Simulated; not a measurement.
# The substitutional impurity Li_Si in SiC (P6_3mc) at charge 0

Wanted: the geometry of Li_Si at charge 0 in SiC (P6_3mc), and the states that it brings. We take a cell of 108 host atoms with 1 Si taken out and 1 Li put in.

Program: an electronic-structure code. Level of theory: plane-wave PAW DFT, r2SCAN; relaxation and single points of a defect supercell. Results are calculated unless marked as measured.

## Step 1: Starting point

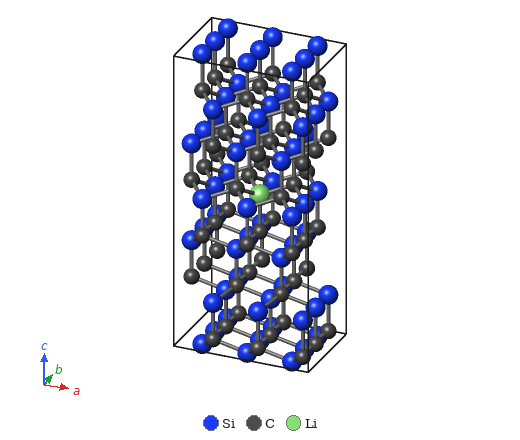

The cell as given, slightly off an axis (silicon blue, carbon dark grey, lithium green). Some periodic images of atoms are drawn too.

The cell holds 108 atoms: 53 Si, 54 C and 1 Li. Its edges and angles: a = 9.236 Å, b = 9.236 Å, c = 15.108 Å, α = 90.0°, β = 90.0°, γ = 120.0°. It derives from SiC (space group P6_3mc). Nearest the centre at fractional (0.667, 0.667, 0.500): Li101 at 0.00 Å, C71 at 1.89 Å, C107 at 1.89 Å, C59 at 1.89 Å, C104 at 1.89 Å, Si77 at 3.08 Å, Si53 at 3.08 Å, Si5 at 3.08 Å.

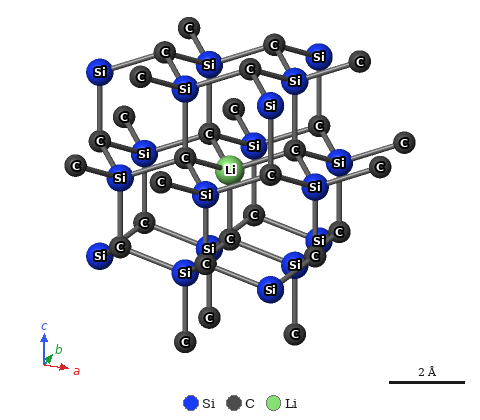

The atoms within 5 Å of the centre.

The host's dielectric constants go in as inputs: (7.09, 7.09, 7.35) for the electrons alone, (10.43, 10.43, 10.95) with the ions, computed on the host (DFPT, PBEsol, on the r2SCAN cell), and a cell off the functional's own equilibrium shifts the ionic part.

The cell's shortest repeat is 9.2 Å.

Spin is on, and the cell's moment is fixed at 1 μB.

## Step 2: Relaxation, r2SCAN

Random displacements of about 0.05 Å break the site symmetry at the start, so that the relaxation can reach a distorted minimum if there is one. Forces are taken at one point at (¼, ¼, ¼). The electron count is odd, so at least one spin is unpaired; this run locks the moment at 1 μB.

File q0_M1.relax/input.yaml:

```yaml
crystal:
  lattice:
    - [9.23599493, 0.0, 0.0]
    - [-4.61799746, 7.99860624, 0.0]
    - [0.0, 0.0, 15.1078644]
  atoms:
    - { symbol: Si, position: [0.11111111, 0.22222222, 0.8329854] }
    - { symbol: Si, position: [0.22222222, 0.11111111, 0.3329854] }
[... 2 atom lines left out ...]
    - { symbol: Si, position: [0.0, 0.0, 0.49972248] }
[... 2 atom lines left out ...]
    - { symbol: C, position: [0.0, 0.0, 0.37436694] }
[... 2 atom lines left out ...]
    - { symbol: C, position: [0.22222222, 0.11111111, 0.54152848] }
[... 2 atom lines left out ...]
    - { symbol: Si, position: [0.22222222, 0.44444444, 0.3329854] }
    - { symbol: Si, position: [0.22222222, 0.44444444, 0.66650102] }
[... 7 atom lines left out ...]
    - { symbol: C, position: [0.22222222, 0.44444444, 0.54152848] }
[... 5 atom lines left out ...]
    - { symbol: Si, position: [0.0, 0.66666667, 0.49972248] }
[... 2 atom lines left out ...]
    - { symbol: C, position: [0.0, 0.66666667, 0.37436694] }
    - { symbol: C, position: [0.11111111, 0.88888889, 0.70799668] }
[... 1 atom line left out ...]
    - { symbol: C, position: [0.22222222, 0.77777778, 0.54152848] }
[... 5 atom lines left out ...]
    - { symbol: Si, position: [0.33333333, 0.0, 0.49972248] }
[... 3 atom lines left out ...]
    - { symbol: C, position: [0.44444444, 0.22222222, 0.70799668] }
[... 1 atom line left out ...]
    - { symbol: C, position: [0.55555556, 0.11111111, 0.54152848] }
[... 2 atom lines left out ...]
    - { symbol: Si, position: [0.55555556, 0.44444444, 0.3329854] }
    - { symbol: Si, position: [0.55555556, 0.44444444, 0.66650102] }
[... 1 atom line left out ...]
    - { symbol: Si, position: [0.33333333, 0.33333333, 0.49972248] }
[... 2 atom lines left out ...]
    - { symbol: C, position: [0.33333333, 0.33333333, 0.37436694] }
    - { symbol: C, position: [0.44444444, 0.55555556, 0.70799668] }
    - { symbol: C, position: [0.55555556, 0.44444444, 0.20799668] }
    - { symbol: C, position: [0.55555556, 0.44444444, 0.54152848] }
[... 2 atom lines left out ...]
    - { symbol: Si, position: [0.55555556, 0.77777778, 0.3329854] }
    - { symbol: Si, position: [0.55555556, 0.77777778, 0.66650102] }
[... 1 atom line left out ...]
    - { symbol: Si, position: [0.33333333, 0.66666667, 0.49972248] }
[... 2 atom lines left out ...]
    - { symbol: C, position: [0.33333333, 0.66666667, 0.37436694] }
    - { symbol: C, position: [0.44444444, 0.88888889, 0.70799668] }
    - { symbol: C, position: [0.55555556, 0.77777778, 0.20799668] }
    - { symbol: C, position: [0.55555556, 0.77777778, 0.54152848] }
[... 2 atom lines left out ...]
    - { symbol: Si, position: [0.88888889, 0.11111111, 0.3329854] }
    - { symbol: Si, position: [0.88888889, 0.11111111, 0.66650102] }
[... 1 atom line left out ...]
    - { symbol: Si, position: [0.66666667, 0.0, 0.49972248] }
[... 2 atom lines left out ...]
    - { symbol: C, position: [0.66666667, 0.0, 0.37436694] }
[... 2 atom lines left out ...]
    - { symbol: C, position: [0.88888889, 0.11111111, 0.54152848] }
[... 2 atom lines left out ...]
    - { symbol: Si, position: [0.88888889, 0.44444444, 0.3329854] }
    - { symbol: Si, position: [0.88888889, 0.44444444, 0.66650102] }
[... 1 atom line left out ...]
    - { symbol: Si, position: [0.66666667, 0.33333333, 0.49972248] }
[... 2 atom lines left out ...]
    - { symbol: C, position: [0.66666667, 0.33333333, 0.37436694] }
    - { symbol: C, position: [0.77777778, 0.55555556, 0.70799668] }
[... 1 atom line left out ...]
    - { symbol: C, position: [0.88888889, 0.44444444, 0.54152848] }
[... 2 atom lines left out ...]
    - { symbol: Si, position: [0.88888889, 0.77777778, 0.3329854] }
    - { symbol: Si, position: [0.88888889, 0.77777778, 0.66650102] }
[... 1 atom line left out ...]
    - { symbol: Li, position: [0.66666667, 0.66666667, 0.49972248] }
[... 2 atom lines left out ...]
    - { symbol: C, position: [0.66666667, 0.66666667, 0.37436694] }
    - { symbol: C, position: [0.77777778, 0.88888889, 0.70799668] }
    - { symbol: C, position: [0.88888889, 0.77777778, 0.20799668] }
    - { symbol: C, position: [0.88888889, 0.77777778, 0.54152848] }
    - { symbol: C, position: [0.77777778, 0.88888889, 0.04152848] }
  host:
    repeats: [3, 3, 1]
    atoms:
      - { symbol: Si, position: [0.33333333, 0.66666667, 0.8329854] }
      - { symbol: Si, position: [0.66666667, 0.33333333, 0.3329854] }
      # ... 10 more atoms of the perfect host
basis:
  ecutwfc: 500
  xc_grid: 2
hamiltonian:
  xc: r2scan
  pseudopotentials: { kind: paw, paw: { folder: soft_1 } }
kpoints:
  mp_grid: { grid: [1, 1, 1], shift: [0.25, 0.25, 0.25] }
magnetization:
  spin_polarized: true
  initial_magnetization: 1
  spin_locking: { lock_magnetization: hard }
scf:
  occupations: { method: fixed }
  max_iter: 60
output:
  forces: true
  charged_corrections:
    epsilon: [7.09, 7.09, 7.35]
    static_epsilon: [10.43, 10.43, 10.95]
    defect_position: [0.666667, 0.666667, 0.499722]
relax:
  f_tol: 0.02
  max_steps: 80
  random_displacement: { amplitude: 0.05, seed: 144 }
checkpoint:
  write: "../q0_M1.relax.run"
  compress: false
  write_wavefunctions: true
  write_every: 100000
```

Run with:

```
$ dft run input.yaml --threads 4 --pin off --max-ram 15073MiB --backend cpu --events-out ev --progress --plain --runs-dir out
```

Numbers of over 12 decimals in the logs are rounded to 6 here.

What it wrote:

```text
[... repeated set-up lines and file paths are left out, and long positions are rounded to six places ...]
Warning: This run holds its total moment fixed (magnetization.spin_locking.lock_magnetization: hard) and mixes its density by anderson or broyden (scf.mixing.algorithm, typed or taken by auto). [...]
Engine: dft, aarch64-unknown-linux-gnu
Pseudopotentials: kind: paw
Pseudopotential: Si, paw, valence charge 4, recommended cutoff 500 eV (meta_gga), soft_1/Si.paw
Pseudopotential: C, paw, valence charge 4, recommended cutoff 500 eV (meta_gga), soft_1/C.paw
Pseudopotential: Li, paw, valence charge 3, recommended cutoff 500 eV (meta_gga), soft_1/Li.paw
Functional definition: r2SCAN
  parameter k0 = 0.174
  parameter k1 = 0.065
  parameter a1 = 4.9479
  exchange = r2scan_x(k0 = k0, k1 = k1, a1 = a1)
  correlation = r2scan_c
Crystal: 108 atoms, lattice volume = 1116.095 Å³
Basis set: ecut = 500 eV, 28399 PW (Γ), exchange–correlation on 144×144×240 points (8 copies of the dense FFT grid, shifted against one another)
Bands: 324, of which v1, the nominal top of the filled ones, is band 216 counted from 1 (215 counted from 0)
Symmetry: 1 space group operations
k-points: 1
Non-local potential: Si, projectors of the file, l = 0: 2, l = 1: 2, l = 2: 1
Non-local potential: C, projectors of the file, l = 0: 2, l = 1: 2, l = 2: 1
Non-local potential: Li, projectors of the file, l = 0: 3, l = 1: 2, l = 2: 1
PAW form: soft (Blöchl's): semilocal exchange-correlation on the pseudo side does not see the compensation charge
PAW frozen core: Si, regenerated for the run's functional (the file was generated under x = pbe(κ = 0.804, μ = 0.219515), c = pbe(β = 0.066725))
PAW frozen core: C, regenerated for the run's functional (the file was generated under x = pbe(κ = 0.804, μ = 0.219515), c = pbe(β = 0.066725))
PAW one-centre angular grid: Si, 302 points (default); XC on 160 Gauss nodes
PAW one-centre angular grid: C, 302 points (default); XC on 219 of its mesh's 2255 points in the sphere
PAW one-centre angular grid: Li, 302 points (default); XC on 295 of its mesh's 2161 points in the sphere
Initial density: superposition of atomic densities (chi_scale 0.1, normalization cell, long waves kept (reshape's long-wave potential 0.22 eV rms))
Starting moments: Σ|m| = 1 μB on 108 of 108 sites
Initial wavefunctions: pseudopotential atomic-orbital guess
Functional: x = r2scan, c = r2scan; τ floored in thin density (d = 2e-4 eV/Å³)
SCF iter   1: F=—  HF=-47764.380611 eV  |F-HF|=—  |Δ(HF+E_count)|=         —  Δρ=7.17e-2 (↑7.17e-2 ↓7.09e-2)  dr2=3.13e2  dr2_τ=7.29e0  dr2_m=1.14e-2  M=1.000 μB ∫|m|=1.003 μB  β_m=1.20  ethr=3.10e-3  ⟨swp⟩=5.0  Hψ=2206  notcnv=0  defer=210
preconditioner: auto → Resta (q_TF=auto, 2.328 Å⁻¹)  ε∞=3.9  [insulator: Δε(μ)=0.073 eV  Ē_g=13.634 eV  n_scr=244 (ndim 8)  ℏωp=23.0 eV  f_vac=0.000  ε∞_Penn≈3.9]
spin=Collinear: Resta preconditioning applied to the charge; magnetization (m = ρ↑ − ρ↓) channel mixes plain (no charge-response kernel on spin).
SCF iter   2: F=—  HF=-47707.466358 eV  |F-HF|=—  |Δ(HF+E_count)|=    5.69e1  Δρ=4.21e-2 (↑4.18e-2 ↓4.21e-2)  dr2=9.45e1  dr2_τ=4.78e-1  dr2_m=1.00e-1  M=1.000 μB ∫|m|=1.243 μB  β_m=1.20  ethr=3.10e-3  ⟨swp⟩=3.0  Hψ=1105  notcnv=0  defer=211  κ⁻¹=1.0e0(r=1)
SCF iter   3: F=—  HF=-47691.227010 eV  |F-HF|=—  |Δ(HF+E_count)|=    1.62e1  Δρ=2.03e-2 (↑2.03e-2 ↓2.02e-2)  dr2=1.77e1  dr2_τ=1.33e-1  dr2_m=1.24e-2  M=1.000 μB ∫|m|=1.445 μB  β_m=1.20  ethr=3.10e-3  ⟨swp⟩=3.0  Hψ=1090  notcnv=0  defer=213  κ⁻¹=2.0e-1(r=2)
SCF iter   4: F=—  HF=-47690.843366 eV  |F-HF|=—  |Δ(HF+E_count)|=   3.84e-1  Δρ=1.16e-2 (↑1.15e-2 ↓1.16e-2)  dr2=3.98e0  dr2_τ=4.22e-2  dr2_m=1.24e-2  M=1.000 μB ∫|m|=1.714 μB  β_m=1.20  ethr=3.10e-3  ⟨swp⟩=2.5  Hψ=827  notcnv=0  defer=212  κ⁻¹=3.7e-2(r=3)
SCF iter   5: F=—  HF=-47691.185104 eV  |F-HF|=—  |Δ(HF+E_count)|=   3.42e-1  Δρ=8.17e-3 (↑8.17e-3 ↓8.09e-3)  dr2=1.69e0  dr2_τ=1.33e-2  dr2_m=1.19e-2  M=1.000 μB ∫|m|=1.931 μB  β_m=1.20  ethr=9.23e-4  ⟨swp⟩=2.0  Hψ=558  notcnv=0  defer=212  κ⁻¹=5.7e-3(r=4)
SCF iter   6: F=—  HF=-47691.538260 eV  |F-HF|=—  |Δ(HF+E_count)|=   3.53e-1  Δρ=3.81e-3 (↑3.81e-3 ↓3.35e-3)  dr2=4.69e-1  dr2_τ=5.57e-3  dr2_m=1.62e-2  M=1.000 μB ∫|m|=2.540 μB  β_m=1.20  ethr=3.93e-4  ⟨swp⟩=3.0  Hψ=776  notcnv=0  defer=213  κ⁻¹=2.5e-3(r=5)
SCF iter   7: F=—  HF=-47691.614803 eV  |F-HF|=—  |Δ(HF+E_count)|=   7.65e-2  Δρ=2.48e-3 (↑2.48e-3 ↓1.27e-3)  dr2=2.33e-1  dr2_τ=1.49e-3  dr2_m=8.87e-3  M=1.000 μB ∫|m|=2.768 μB  β_m=1.20  ethr=1.09e-4  ⟨swp⟩=3.0  Hψ=897  notcnv=0  defer=213  κ⁻¹=3.6e-4(r=6)
SCF iter   8: F=—  HF=-47691.655966 eV  |F-HF|=—  |Δ(HF+E_count)|=   4.12e-2  Δρ=1.86e-3 (↑1.23e-3 ↓1.86e-3)  dr2=1.32e-1  dr2_τ=1.28e-3  dr2_m=9.18e-3  M=1.000 μB ∫|m|=2.789 μB  β_m=1.20  ethr=5.41e-5  ⟨swp⟩=3.0  Hψ=882  notcnv=0  defer=213  κ⁻¹=8.1e-5(r=7)
SCF iter   9: F=—  HF=-47691.671358 eV  |F-HF|=—  |Δ(HF+E_count)|=   1.54e-2  Δρ=1.53e-3 (↑1.04e-3 ↓1.53e-3)  dr2=1.01e-1  dr2_τ=7.68e-4  dr2_m=5.70e-3  M=1.000 μB ∫|m|=2.859 μB  β_m=1.20  ethr=3.05e-5  ⟨swp⟩=3.0  Hψ=783  notcnv=0  defer=213  κ⁻¹=2.6e-5(r=8)
[...]
relax step   4: F+E_penalty+E_count = -47696.49304449 eV  Δ(F+E_penalty+E_count) = -1.569e-1 eV  max|allowed force component| = 2.106e-1 eV/Å  Δτ_max = 0.1142 Å  (8 SCF iters, dr2 threshold 6.61e-5 eV, accepted)
relax step   5: F+E_penalty+E_count = -47696.50340561 eV  Δ(F+E_penalty+E_count) = -1.036e-2 eV  max|allowed force component| = 8.203e-2 eV/Å  Δτ_max = 0.0402 Å  (8 SCF iters, dr2 threshold 5.24e-6 eV, accepted)
relax step   6: F+E_penalty+E_count = -47696.50449487 eV  Δ(F+E_penalty+E_count) = -1.089e-3 eV  max|allowed force component| = 9.780e-3 eV/Å  Δτ_max = 0.0180 Å  (8 SCF iters, dr2 threshold 7.95e-7 eV, accepted)
[...]
relax step   7: F+E_penalty+E_count = -47696.50449489 eV  Δ(F+E_penalty+E_count) = -2.031e-8 eV  max|allowed force component| = 9.766e-3 eV/Å  Δτ_max = 0.0000 Å  (2 SCF iters, accepted)
NSCF: frozen V_eff on 1 k-points
the band table was solved once a step of the walk had ended and its energy, with any forces and stress, was formed, with the checks that follow a solve (3465 applications of the Hamiltonian). They found nothing against the state; [...]
iter 1 solved again at ethr=2.25e-11 eV; its pass at ethr=3.10e-3 eV (dr2=9.68e-8 eV) is discarded
SCF iter   1: F=—  HF=-47696.504495 eV  |F-HF|=—  |Δ(HF+E_count)|=         —  Δρ=1.77e-6 (↑1.72e-6 ↓1.77e-6)  dr2=9.69e-8  dr2_τ=4.88e-10  dr2_m=2.92e-10  M=1.000 μB ∫|m|=2.992 μB  β_m=1.20  ethr=2.25e-11  ⟨swp⟩=1.0  Hψ=1800  notcnv=0
SCF iter   2: F=-47696.504495 eV  HF=-47696.504495 eV  |F-HF|=1.93e-8  |Δ(HF+E_count)|=   1.65e-8  Δρ=1.31e-6 (↑1.30e-6 ↓1.31e-6)  dr2=5.38e-8  dr2_τ=2.68e-10  dr2_m=2.77e-11  M=1.000 μB ∫|m|=2.992 μB  ethr=2.25e-11  ⟨swp⟩=3.0  Hψ=1326  notcnv=0
SCF 8 converged in 2 iterations: F = -47696.504495 eV  dr2 = 5.38e-8
NSCF: frozen V_eff on 1 k-points
the band table was solved once a step of the walk had ended and its energy, with any forces and stress, was formed, with the checks that follow a solve (2106 applications of the Hamiltonian). They found nothing against the state; [...]
SCF converged after 2 iterations
Stability not checked: this state was not tested for a lower state beside it, because the mixer in use, unlike msr1, does not test its closes by its own steps (another_mixer; see scf.mixing.algorithm and scf.lower_state_search)
Magnetization: 1.0000 μB (216.0000 up, 215.0000 down)
Absolute magnetization: 2.9994 μB (∫|ρ↑−ρ↓|, with the PAW one-centre terms)
Spin contamination: 0.8601 ħ² per cell (⟨S²⟩ above its minimum at these occupations)
Per-site moments (μB) at R_I (Å): [(2.248623080425681e-5, 0.776289), (-0.000343077, 0.775409), (0.000209856, 0.776989), [... 105 left out ...]
Free energy (F): -47696.504495 eV
Harris-Foulkes:  -47696.504495 eV  (|F-HF|=1.93e-8)
Internal energy: -47696.504495 eV  (E = F + TS)
E sigma→0 (E₀):  -47696.504495 eV
Fermi energy:    9.250975 (↑ 9.207899, ↓ 9.250975) eV
--- Per-component energies (eV) ---
  E_band       = 1238.086767
  E_kinetic    = 7182.243209
  E_local      = -5294.028588  (includes V_loc(G=0)·N_el)
  E_nonlocal   = 2343.240318
  E_hartree    = 1778.598150
  E_xc         = -5432.422562
  E_vxc        = -6320.770437  (∫ρ·V_xc dr)
  E_paw        = -32981.175317  (= ΣΔE_a)
  E_vpaw       = -524.227540  (= ΣTr[D̂ρ^β])
  E_aug_tail   = 0.000917  (compensation charges beyond the density's cutoff)
  E_vtau       = 294.432233  (kinetic-family band-sum trace: ∫τ·v_τ [+ j·A + Jᵃ·Aᵃ] dr)
  E_ewald      = -15287.571878
  E_core_change = -5.388744  (= ΣΔE_core)
  E_smearing   = -0.000000  (= −TS)
  E_closure    = 0.000000  (closes the sum)
  Σ components = -47696.504495   (vs F -47696.504495, Δ=0.00e0)
--- Forces (eV/Å), atoms counted from 1 ---
  atom   1  Si     0.00154016     0.00284282    -0.00336126
  atom   2  Si     0.00089408     0.00451945     0.00112437
  [... 2 atoms left out ...]
  atom   5  Si     0.00496225    -0.00048827     0.00644809
  [... 23 atoms left out ...]
  atom  29  Si    -0.00518619    -0.00002347     0.00403824
  [... 23 atoms left out ...]
  atom  53  Si    -0.00377057     0.00711032    -0.00154070
  [... 5 atoms left out ...]
  atom  59  C      0.00227358    -0.00663967    -0.00180218
  [... 5 atoms left out ...]
  atom  65  Si     0.00401242     0.00069125     0.00211695
  [... 5 atoms left out ...]
  atom  71  C      0.00206467    -0.00942168     0.00097465
  [... 5 atoms left out ...]
  atom  77  Si    -0.00247325     0.00245766     0.00566164
  [... 23 atoms left out ...]
  atom 101  Li    -0.00637309     0.00796842    -0.00490892
  [... 2 atoms left out ...]
  atom 104  C     -0.00292508    -0.00788989    -0.00775122
  [... 2 atoms left out ...]
  atom 107  C     -0.00017045    -0.00971050     0.00135541
  [... 1 atom left out ...]
  max |Σ_I F_I| component: 5.80e-2 eV/Å
--- Band table (eV) ---
  k-point 0 ↑: bands = ["-36.1042", "-6.5537", "-6.2679", "-6.0910", [... 316 left out ...] "18.0130", "18.0562", "18.0791", "18.1175"]
  k-point 0 ↓: bands = ["-36.1007", "-6.5474", "-6.2697", "-6.0839", [... 316 left out ...] "18.0235", "18.0567", "18.0917", "18.1232"]
--- Relaxed structure (7 steps of the walk, 7 accepted, 0 SCFs on fresh bases) ---
  F+E_penalty+E_count = -47696.50449489 eV   max|allowed force component| = 9.766e-3 eV/Å
  atoms:
    - { symbol: Si, position: [0.112102, 0.222077, 0.832695] }
    - { symbol: Si, position: [0.222140, 0.111186, 0.332525] }
    [... 2 atoms left out ...]
    - { symbol: Si, position: [-0.001199, -0.001606, 0.499681] }
    [... 23 atoms left out ...]
    - { symbol: Si, position: [-0.001800, 0.667758, 0.499199] }
    [... 23 atoms left out ...]
    - { symbol: Si, position: [0.329503, 0.331136, 0.498901] }
    [... 5 atoms left out ...]
    - { symbol: C, position: [0.540391, 0.415935, 0.546237] }
    [... 5 atoms left out ...]
    - { symbol: Si, position: [0.332995, 0.665963, 0.498861] }
    [... 5 atoms left out ...]
    - { symbol: C, position: [0.545681, 0.788651, 0.545378] }
    [... 5 atoms left out ...]
    - { symbol: Si, position: [0.668598, 0.000865, 0.499112] }
    [... 23 atoms left out ...]
    - { symbol: Li, position: [0.665213, 0.659758, 0.500844] }
    [... 2 atoms left out ...]
    - { symbol: C, position: [0.666964, 0.667057, 0.361110] }
    [... 2 atoms left out ...]
    - { symbol: C, position: [0.905002, 0.787053, 0.543809] }
    [... 1 atom left out ...]
```

It took 9.6 min on 4 threads of Arm Neoverse V1, shared host; peak memory 5.3 GiB.

Step by step:

```tsv
step	energy less that of the first step (eV)	largest force component (eV/Å)
1	0.0000	3.3918
2	-3.6696	1.4238
3	-4.6513	0.6127
4	-4.8082	0.2106
5	-4.8186	0.0820
6	-4.8197	0.0098
7	-4.8197	0.0098
```

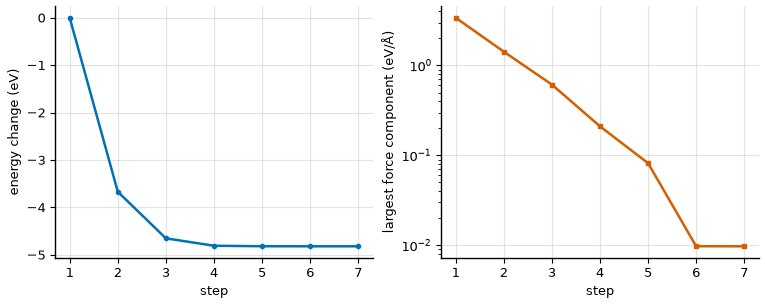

Energy and largest force along the relaxation.

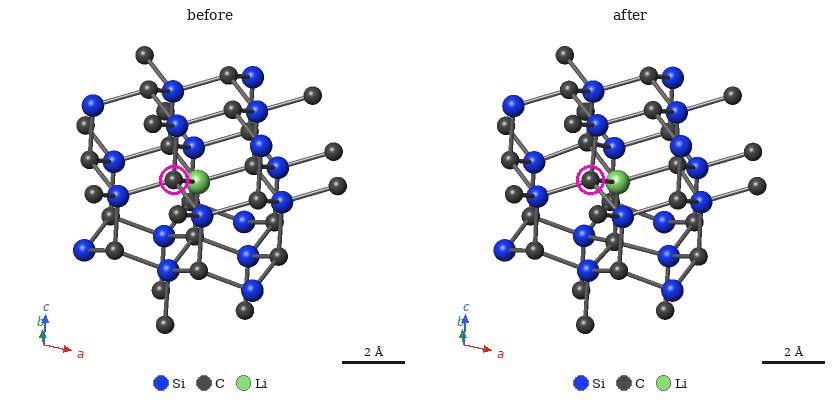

Before and after: the atoms that start within 5 Å of the centre. C59, which moves most, is ringed if it is among them.

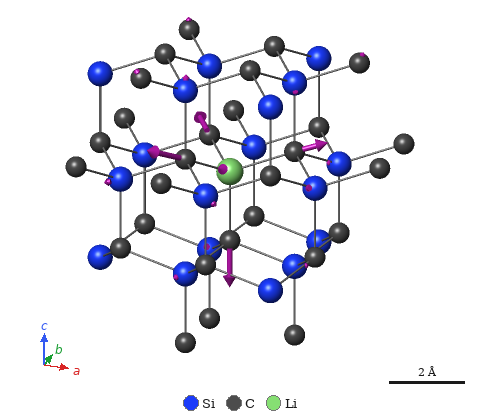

Displacements in the relaxation from the typed sites near the centre, exaggerated, the mean shift taken out; the longest in the cell stands for 0.24 Å.

The atoms that moved most (Å, from the sites as typed, ahead of the random displacement, the mean shift of all atoms taken out):

```tsv
atom	dx	dy	dz	length
C59	-0.013	-0.229	0.074	0.241
C104	-0.003	0.003	-0.197	0.197
C71	-0.146	0.086	0.061	0.180
C107	0.102	0.074	0.038	0.131
Li101	0.014	-0.056	0.020	0.061
Si53	-0.029	-0.018	-0.009	0.036
Si51	-0.001	0.002	0.029	0.029
Si29	-0.026	0.008	-0.005	0.028
```

The largest force component ends at 0.0098 eV/Å, within the tolerance of 0.02 eV/Å. The energy fell by 4.82 eV, counted from the randomly displaced start.

Neighbours of Li101 at the end:

```tsv
atom	distance (Å)
C107	2.026
C59	2.067
C71	2.098
C104	2.112
Si89	3.030
Si29	3.039
Si51	3.058
Si99	3.064
Si53	3.069
Si50	3.082
Si65	3.098
Si63	3.101
Si5	3.105
Si98	3.120
```

(Continued in part 2 of 2.)

[Logs are printed without paths, hosts, clocks, repeated set-up lines and the standing remarks that a program may print on its own settings, such as how far it seeks lower states.]

[Hosts, paths, dates, database ids (printed as entryN), source tags and the programs' standing remarks are cut or masked in the printed files.]

[A defect's name tells the site on which it was built; relaxed atoms can leave that site.]

[For some hosts the program warned that the k-mesh of the response run may be too coarse for force constants and the static dielectric constant; such warnings are not shown here.]
